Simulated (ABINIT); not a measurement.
Band-structure run, with input and output: NiO2 (part 1 of 4)

The run: band-structure run of NiO2 (R-3m, 3 atoms in the cell). Method and program: Kohn-Sham DFT of a periodic cell, LDA, JTH PAW LDA v2.0, spin-polarised (ABINIT 10.8.3).

The structure derives from a Materials Project entry.

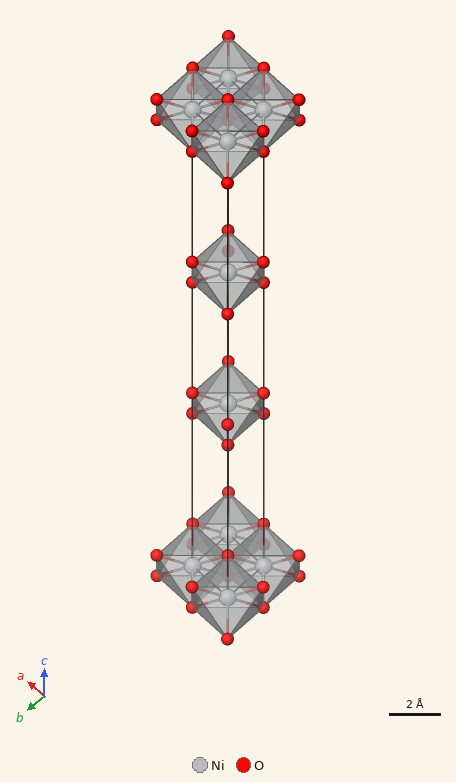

Fig. 1: The structure as given in the input (polyhedral view of the cell 3 times as large as that of the calculation, set on its symmetry axes, seen at an oblique angle; polyhedra are completed across the faces of the cell). An atom can appear more than once, as a periodic image.

### Input
```
# Datasets: ground state, then fixed potential
ndtset 2

# Pseudopotentials
pp_dirpath "./"
pseudos "Ni.LDA_PW-JTH.xml, O.LDA_PW-JTH.xml"

# Structure
acell 7.1597538088 7.1597538088 7.1597538088 Angstrom
rprim
     0.1958347919     0.1130652698     0.9740970070
    -0.1958347919     0.1130652698     0.9740970070
     0.0000000000    -0.2261305397     0.9740970070
ntypat 2
znucl 28 8
natom 3
typat 1 2 2
xcart
     0.0000000000     0.0000000000     0.0000000000
     0.0000000000     0.0000000000     7.9253584089
     0.0000000000     0.0000000000    12.9975258588 Angstrom

# Plane-wave basis
ecut 1115.666836 eV
pawecutdg 63.0

# Exchange and correlation
ixc 7

# Bands and occupations
occopt 3
tsmear 0.05 eV

# Spin
nsppol 2
spinat
     0.0000000000     0.0000000000     1.0000000000
     0.0000000000     0.0000000000     0.0000000000
     0.0000000000     0.0000000000     0.0000000000

# SCF cycle
nstep 100

# Output
iomode 3
prtwf 0
prteig 0
prtebands 0
enunit 1
prtden1 1

# Dataset 1
kptopt1 1
ngkpt1 8 8 8
nshiftk1 1
shiftk1 0.0 0.0 0.0
nband1 20
tolvrs1 1.0e-9

# Dataset 2: bands along G-L-B1
iscf2 -2
getden2 1
nband2 26
nbdbuf2 4
tolwfr2 1.0e-11
kptopt2 -2
ndivsm2 6
prteig2 1
prtvol2 -3
kptbounds2
     0.0000000000     0.0000000000     0.0000000000
     0.5000000000     0.0000000000     0.0000000000
     0.5000000000     0.1756484540    -0.1756484540
```

Run as:
```bash
mpirun --bind-to none -np 4 abinit run.abi > log 2>&1
```

### What the program printed
```
.Version 10.8.3 of ABINIT
 DATASET    1 : space group R-3 m (#166); Bravais hR (rhombohedral)
================================================================================
 Values of the parameters that define the memory need for DATASET  1.
     intxc =       0    ionmov =       0      iscf =      17    lmnmax =      18
     lnmax =       6     mgfft =      80  mpssoang =       3    mqgrid =    3001
     natom =       3  nloc_mem =       2    nspden =       2   nspinor =       1
    nsppol =       2      nsym =      12    n1xccc =       1    ntypat =       2
    occopt =       3   xclevel =       1
       mpw =        4049          nfft =      512000          nkpt =          65
Pmy_natom=         1
 PAW method is used; the additional fine FFT grid is defined by:
   mgfftf=       100    nfftf =   1000000
================================================================================
================================================================================

 DATASET    2 : space group R-3 m (#166); Bravais hR (rhombohedral)
================================================================================
 Values of the parameters that define the memory need for DATASET  2.
     intxc =       0    ionmov =       0      iscf =      -2    lmnmax =      18
     lnmax =       6     mgfft =      80  mpssoang =       3    mqgrid =    3001
     natom =       3  nloc_mem =       2    nspden =       2   nspinor =       1
    nsppol =       2      nsym =      12    n1xccc =       1    ntypat =       2
    occopt =       3   xclevel =       1
       mpw =        4035          nfft =      512000          nkpt =          17
Pmy_natom=         1
 PAW method is used; the additional fine FFT grid is defined by:
   mgfftf=       100    nfftf =   1000000
================================================================================
================================================================================

--------------------------------------------------------------------------------
------------- Echo of variables that govern the present computation ------------
--------------------------------------------------------------------------------
 -outvars: echo values of preprocessed input variables --------
            acell      1.3529973828E+01  1.3529973828E+01  1.3529973828E+01 Bohr
              amu      5.86900000E+01  1.59994000E+01
             ecut      4.10000000E+01 Hartree
           enunit           1
           getden1          0
           getden2          1
             iscf1         17
             iscf2         -2
              ixc           7
           jdtset        1    2
           kptopt1          1
           kptopt2         -2
         kptrlatt        8    0    0      0    8    0      0    0    8
          kptrlen1     4.23942337E+01
          kptrlen2     3.00000000E+01
            natom           3
            nband1         20
            nband2         26
           nbdbuf1          0
           nbdbuf2          4
           ndtset           2
           ndivsm1          0
           ndivsm2          6
            ngfft          80      80      80
          ngfftdg         100     100     100
             nkpt1         65
             nkpt2         17
           nspden           2
           nsppol           2
            nstep         100
             nsym          12
           ntypat           2
           occopt           3
        pawecutdg      6.30000000E+01 Hartree
        prtebands           0
           prteig1          0
           prteig2          1
           prtvol1          0
           prtvol2         -3
            prtwf           0
            rprim      1.9583479190E-01  1.1306526980E-01  9.7409700700E-01
                      -1.9583479190E-01  1.1306526980E-01  9.7409700700E-01
                       0.0000000000E+00 -2.2613053970E-01  9.7409700700E-01
           shiftk1     0.00000000E+00  0.00000000E+00  0.00000000E+00
           shiftk2     5.00000000E-01  5.00000000E-01  5.00000000E-01
          spgroup         166
           spinat      0.0000000000E+00  0.0000000000E+00  1.0000000000E+00
                       0.0000000000E+00  0.0000000000E+00  0.0000000000E+00
                       0.0000000000E+00  0.0000000000E+00  0.0000000000E+00
           tolvrs1     1.00000000E-09
           tolvrs2     0.00000000E+00
           tolwfr1     0.00000000E+00
           tolwfr2     1.00000000E-11
           tsmear      1.83746611E-03 Hartree
            typat      1  2  2
           useylm           1
           xangst      0.0000000000E+00  0.0000000000E+00  0.0000000000E+00
                       3.8035771958E-17 -2.7120353239E-10  7.9253584091E+00
                       1.1763180656E-16 -4.4477143620E-10  1.2997525859E+01
            xcart      0.0000000000E+00  0.0000000000E+00  0.0000000000E+00
                       7.1877191988E-17 -5.1250040060E-10  1.4976756843E+01
                       2.2229189809E-16 -8.4049620304E-10  2.4561764188E+01
             xred      0.0000000000E+00  0.0000000000E+00  0.0000000000E+00
                       3.7878900000E-01  3.7878900000E-01  3.7878900000E-01
                       6.2121100000E-01  6.2121100000E-01  6.2121100000E-01
            znucl       28.00000    8.00000

================================================================================

 chkinp: Checking input parameters for consistency, jdtset=   1.

 chkinp: Checking input parameters for consistency, jdtset=   2.

================================================================================
== DATASET  1 ==================================================================

--- !DatasetInfo
iteration_state: {dtset: 1, }
dimensions: {natom: 3, nkpt: 65, mband: 20, nsppol: 2, nspinor: 1, nspden: 2, mpw: 4049, }
cutoff_energies: {ecut:  41.0, pawecutdg:  63.0, }
electrons: {nelect:   3.00000000E+01, charge:   0.00000000E+00, occopt:   3.00000000E+00, tsmear:   1.83746611E-03, }
meta: {optdriver: 0, ionmov: 0, optcell: 0, iscf: 17, paral_kgb: 0, }
...

 Exchange-correlation functional for the present dataset will be:
  LDA: Perdew-Wang 92 LSD fit to Ceperley-Alder data - ixc=7
  J.P.Perdew and Y.Wang, PRB 45, 13244 (1992)

 Real(R)+Recip(G) space primitive vectors, cartesian coordinates (Bohr,Bohr^-1):
 R(1)=  2.6496396  1.5297701 13.1795070  G(1)=  0.1887049  0.1089488  0.0252918
 R(2)= -2.6496396  1.5297701 13.1795070  G(2)= -0.1887049  0.1089488  0.0252918
 R(3)=  0.0000000 -3.0595403 13.1795070  G(3)=  0.0000000 -0.2178977  0.0252918
 Unit cell volume ucvol=  3.2052610E+02 bohr^3
 Angles (23,13,12)=  2.25869879E+01  2.25869879E+01  2.25869879E+01 degrees

 Coarse grid specifications (used for wave-functions):

 getcut: wavevector=  0.0000  0.0000  0.0000  ngfft=  80  80  80
         ecut(hartree)=     41.000   => boxcut(ratio)=   2.05136

 Fine grid specifications (used for densities):

 getcut: wavevector=  0.0000  0.0000  0.0000  ngfft= 100 100 100
         ecut(hartree)=     63.000   => boxcut(ratio)=   2.06866

--- Pseudopotential description ------------------------------------------------
- pspini: atom type   1  psp file is ./Ni.LDA_PW-JTH.xml
 Pseudopotential format is: paw10
 basis_size (lnmax)=  6 (lmn_size= 18), orbitals=   0   0   1   1   2   2
 Spheres core radius: rc_sph= 1.81432190
 Shapefunction is SIN type: shapef(r)=[sin(pi*r/rshp)/(pi*r/rshp)]**2
 Radius for shape functions =  1.60094920
 Compensation charge density is not taken into account in XC energy/potential

- pspini: atom type   2  psp file is ./O.LDA_PW-JTH.xml
 Pseudopotential format is: paw10
 basis_size (lnmax)=  4 (lmn_size=  8), orbitals=   0   0   1   1
 Spheres core radius: rc_sph= 1.41465230
 Shapefunction is SIN type: shapef(r)=[sin(pi*r/rshp)/(pi*r/rshp)]**2
 Radius for shape functions =  1.20231231
 Compensation charge density is not taken into account in XC energy/potential

   9.26067806E+02                                ecore*ucvol(ha*bohr**3)
--------------------------------------------------------------------------------

================================================================================

--- !BeginCycle
iteration_state: {dtset: 1, }
solver: {iscf: 17, nstep: 100, nline: 4, wfoptalg: 10, }
tolerances: {tolvrs: 1.00E-09, }
...

     iter   Etot(hartree)      deltaE(h)  residm     nres2   difmagsph maxmagsph
 ETOT  1  -199.58682562887    -1.996E+02 1.500E+01 1.598E+03 2.299E-01 2.299E-01
 ETOT  2  -204.50232010774    -4.915E+00 9.182E-02 7.689E+03 2.135E-01 1.643E-02
 ETOT  3  -203.27456166318     1.228E+00 3.072E-01 6.329E+02 6.341E-02 7.984E-02
 ETOT  4  -203.22990479997     4.466E-02 4.467E-02 3.463E+01 4.071E-03 7.577E-02
 ETOT  5  -203.22626823872     3.637E-03 3.470E-02 2.670E+01 4.172E-02 3.405E-02
 ETOT  6  -203.22443558329     1.833E-03 9.142E-03 2.783E+01 1.411E-02 1.994E-02
 ETOT  7  -203.22244273870     1.993E-03 3.997E-03 2.747E+00 9.875E-03 1.007E-02
 ETOT  8  -203.22189894857     5.438E-04 5.158E-04 5.310E-01 7.780E-03 3.229E-03
 ETOT  9  -203.22168714878     2.118E-04 3.952E-04 1.391E+00 2.244E-03 1.341E-03
 ETOT 10  -203.22133560695     3.515E-04 2.985E-04 1.517E-01 8.259E-04 7.812E-04
 ETOT 11  -203.22090350628     4.321E-04 2.586E-04 6.526E-02 1.101E-03 1.882E-03
 ETOT 12  -203.22048985777     4.136E-04 2.809E-04 1.779E-02 6.195E-04 1.262E-03
 ETOT 13  -203.22034476331     1.451E-04 5.154E-04 3.699E-03 5.740E-04 6.885E-04
 ETOT 14  -203.22028449720     6.027E-05 2.112E-04 8.147E-04 5.154E-04 1.730E-04
 ETOT 15  -203.22028406943     4.278E-07 8.707E-05 2.047E-04 1.140E-04 5.901E-05
 ETOT 16  -203.22028551143    -1.442E-06 2.156E-04 9.142E-05 5.779E-05 1.224E-06
 ETOT 17  -203.22028588990    -3.785E-07 9.179E-05 4.256E-05 2.749E-06 3.973E-06
 ETOT 18  -203.22028621332    -3.234E-07 2.109E-04 5.075E-06 5.729E-06 2.195E-06
 ETOT 19  -203.22028623924    -2.593E-08 8.691E-05 5.003E-06 9.190E-07 2.675E-06
 ETOT 20  -203.22028625436    -1.512E-08 1.895E-04 7.541E-08 8.780E-07 2.194E-06
 ETOT 21  -203.22028625453    -1.676E-10 7.532E-05 3.820E-08 8.992E-07 1.295E-06
 ETOT 22  -203.22028625464    -1.082E-10 1.600E-04 1.022E-08 5.812E-07 7.138E-07
 ETOT 23  -203.22028625465    -1.720E-11 6.121E-05 2.741E-09 5.019E-07 2.118E-07
 ETOT 24  -203.22028625465    -6.253E-13 1.279E-04 1.349E-09 3.423E-07 1.305E-07
 ETOT 25  -203.22028625467    -1.944E-11 4.740E-05 2.553E-10 6.449E-08 1.949E-07

 At SCF step   25       nres2   =  2.55E-10 < tolvrs=  1.00E-09 =>converged.

 Cartesian components of stress tensor (hartree/bohr^3)
  sigma(1 1)=  2.70196771E-04  sigma(3 2)=  3.17703510E-13
  sigma(2 2)=  2.70196769E-04  sigma(3 1)=  0.00000000E+00
  sigma(3 3)=  2.03101696E-04  sigma(2 1)=  0.00000000E+00

--- !ResultsGS
iteration_state: {dtset: 1, }
comment   : Summary of ground state results
lattice_vectors:
- [  2.6496396,   1.5297701,  13.1795070, ]
- [ -2.6496396,   1.5297701,  13.1795070, ]
- [  0.0000000,  -3.0595403,  13.1795070, ]
lattice_lengths: [  13.52997,   13.52997,   13.52997, ]
lattice_angles: [ 22.587,  22.587,  22.587, ] # degrees, (23, 13, 12)
lattice_volume:   3.2052610E+02
convergence: {deltae: -1.944E-11, res2:  2.553E-10, residm:  4.740E-05, diffor: null, }
etotal    :  -2.03220286E+02
entropy   :   0.00000000E+00
fermie    :  -2.68883383E-03
cartesian_stress_tensor: # hartree/bohr^3
- [  2.70196771E-04,   0.00000000E+00,   0.00000000E+00, ]
- [  0.00000000E+00,   2.70196769E-04,   3.17703510E-13, ]
- [  0.00000000E+00,   3.17703510E-13,   2.03101696E-04, ]
pressure_GPa:  -7.2915E+00
xred      :
- [  0.0000E+00,   0.0000E+00,   0.0000E+00, Ni]
- [  3.7879E-01,   3.7879E-01,   3.7879E-01,  O]
- [  6.2121E-01,   6.2121E-01,   6.2121E-01,  O]
cartesian_forces: # hartree/bohr
- [  3.20988324E-35,   2.01595832E-18,  -0.00000000E+00, ]
- [  2.40297778E-19,   4.16195318E-18,  -1.76953216E-02, ]
- [ -2.40297778E-19,  -6.17791150E-18,   1.76953216E-02, ]
force_length_stats: {min:   2.01595832E-18, max:   1.76953216E-02, mean:   1.17968811E-02, }
...

 Integrated electronic and magnetization densities in atomic spheres:
 ------------------------------------------------------------------------------------------------------------
 Radius=ratsph(iatom), smearing ratsm=  0.0000. Diff(up-dn)=approximate z local magnetic moment.
    Atom    Radius    up_density   dn_density  Total(up+dn)  Diff(up-dn)
    1 Ni   1.81432     7.887263     7.887263     15.774526    -0.000000
    2  O   1.41465     2.224700     2.224700      4.449400     0.000000
    3  O   1.41465     2.224700     2.224700      4.449400     0.000000
 ------------------------------------------------------------------------------------------------------------
  Sum:                12.336663    12.336664     24.673327    -0.000000
 Total magnetization (from the atomic spheres):               -0.000000
 Total magnetization (exact up - dn):                          0.000000

================================================================================

 ----iterations are completed or convergence reached----

 Mean square residual over all n,k,spin=   20.728E-09; max=  47.402E-06
 reduced coordinates (array xred) for    3 atoms
       0.000000000000      0.000000000000      0.000000000000
       0.378789000003      0.378789000003      0.378789000003
       0.621210999997      0.621210999997      0.621210999997
 rms dE/dt=  1.9042E-01; max dE/dt=  2.3322E-01; dE/dt below (all hartree)
    1       0.000000000000      0.000000000000      0.000000000000
    2       0.233215615692      0.233215615692      0.233215615692
    3      -0.233215615692     -0.233215615692     -0.233215615692
```

The LDA band structure behind this (3 atoms in its input) took 12 min (wall time) on 4 MPI ranks of Arm Neoverse V1. The host was shared with other jobs, which can slow a run.
